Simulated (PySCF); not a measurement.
**CO2 (carbon dioxide): r2SCAN/cc-pVTZ**

What is the vertical ionisation energy of CO2 (carbon dioxide) at r2SCAN/cc-pVTZ? Input form: a Python script.

The results are computed with PySCF 2.14.0.

1 further run of the same task is left out (set aside as unsound or not needed).

**The experiment to reproduce.**

From NIST CCCBDB, for the gas: vertical ionisation energy 13.78 eV.

How close the calculation comes is told below.

## Step 1: The structure to begin with

CO2: 3 atoms, total charge 0, spin state singlet. SMILES: `O=C=O`. Geometry: relaxed at PBE0-D4/def2-TZVP.

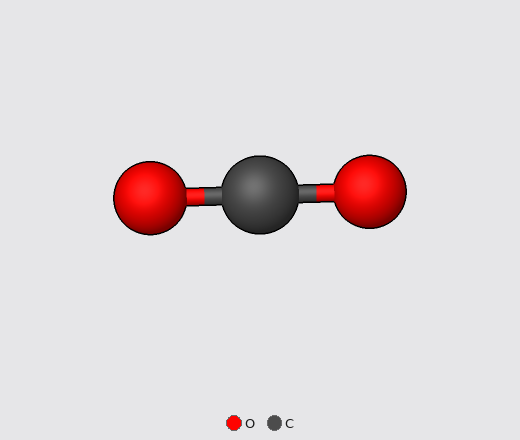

The structure, seen from a chosen angle (oxygen red, carbon dark grey).

## Step 2: A single-point energy at r2SCAN/cc-pVTZ

File calc.py:

```python
from pyscf import gto, dft

mol = gto.M(
    atom=[
    ('O', (0.371620, -1.091900, 0.088230)),
    ('C', (0.000120, 0.000050, 0.000070)),
    ('O', (-0.371750, 1.091850, -0.088290)),
],
    spin=0,
    max_memory=1860,
    verbose=3,
    basis='cc-pvtz',
    charge=0,
)

mf = dft.RKS(mol)
mf.xc = 'r2scan'
mf.grids.level = 5
mf.conv_tol = 1e-10
mf.kernel()
if not mf.converged:
    mf = mf.newton().run(mf.mo_coeff, mf.mo_occ)

etot = mf.e_tot
print('E(%s) = %.9f' % ('R2SCAN', etot))
```

Launch:

```bash
$ OMP_NUM_THREADS=1 python calc.py
```

Output:

```text
converged SCF energy = -188.571401646758
E(R2SCAN) = -188.571401647
```

It took 16 s on 1 thread of Arm Neoverse V1, shared host; peak memory 0.46 GiB.

## Step 3: The doublet cation

File job.py:

```python
from pyscf import gto, dft

mol = gto.M(
    atom=[
    ('O', (0.371620, -1.091900, 0.088230)),
    ('C', (0.000120, 0.000050, 0.000070)),
    ('O', (-0.371750, 1.091850, -0.088290)),
],
    verbose=4,
    max_memory=1860,
    basis='cc-pvtz',
    spin=1,
    charge=1,
)

calc0 = dft.UKS(mol)
calc0.xc = 'r2scan'
calc0.conv_tol = 1e-10
calc0.grids.level = 5
calc0.kernel()
if not calc0.converged:
    calc0 = calc0.newton().run(calc0.mo_coeff, calc0.mo_occ)

energy = calc0.e_tot
print(f'total energy: {energy:.8f} hartree')
```

Launch:

```bash
$ OMP_NUM_THREADS=1 python job.py
```

Output:

```text
PySCF version 2.14.0

[INPUT] num. atoms = 3
[INPUT] num. electrons = 21
[INPUT] charge = 1
[INPUT] spin (= nelec alpha-beta = 2S) = 1
[INPUT] symmetry False subgroup None
[INPUT] Mole.unit = angstrom
[INPUT] Symbol           X                Y                Z      unit          X                Y                Z       unit  Magmom
[INPUT]  1 O      0.371620000000  -1.091900000000   0.088230000000 AA    0.702260022411  -2.063391955413   0.166730535970 Bohr   0.0
[INPUT]  2 C      0.000120000000   0.000050000000   0.000070000000 AA    0.000226767135   0.000094486306   0.000132280829 Bohr   0.0
[INPUT]  3 O     -0.371750000000   1.091850000000  -0.088290000000 AA   -0.702505686807   2.063297469106  -0.166843919538 Bohr   0.0

nuclear repulsion = 58.5547118769778
number of shells = 27
number of NR pGTOs = 126
number of NR cGTOs = 90
basis = cc-pvtz
ecp = {}

[... 36 lines left out ...]
WARN: beta  nocc = 10  HOMO -0.424271150459807 >= LUMO -0.424270862572878
[... 50 lines left out ...]
converged SCF energy = -188.069627162435  <S^2> = 0.78017552  2S+1 = 2.0299512
total energy: -188.06962716 hartree
```

Wall time 38 s (1 thread of Arm Neoverse V1, shared host); peak memory 0.48 GiB.

## Step 4: What came out

Level: r2SCAN/cc-pVTZ.

```
                                          quantity          value
                         singlet CO2: total energy  -188.57140 Eh
                        singlet CO2: dipole moment         0.00 D
                          singlet CO2: HOMO energy       -9.36 eV
                          singlet CO2: LUMO energy        0.30 eV
                        singlet CO2: HOMO–LUMO gap        9.66 eV
                      doublet cation: total energy  -188.06963 Eh
doublet cation: HOMO energy (highest over α and β)      -19.15 eV
 doublet cation: LUMO energy (lowest over α and β)      -17.79 eV
                              doublet cation: ⟨S²⟩          0.780
vertical ionisation energy (to the doublet cation)      13.654 eV
```

What this shows: Removing an electron at fixed nuclei costs 13.65 eV (315 kcal/mol). −ε(HOMO) before ionisation, 9.36 eV, is 4.29 eV below this ionisation energy. The measured vertical value is 13.78 eV (NIST CCCBDB): this level is 0.13 eV (0.9 %) too low. Mulliken charges (singlet CO2) run from -0.19 on O1 to +0.38 on C2.
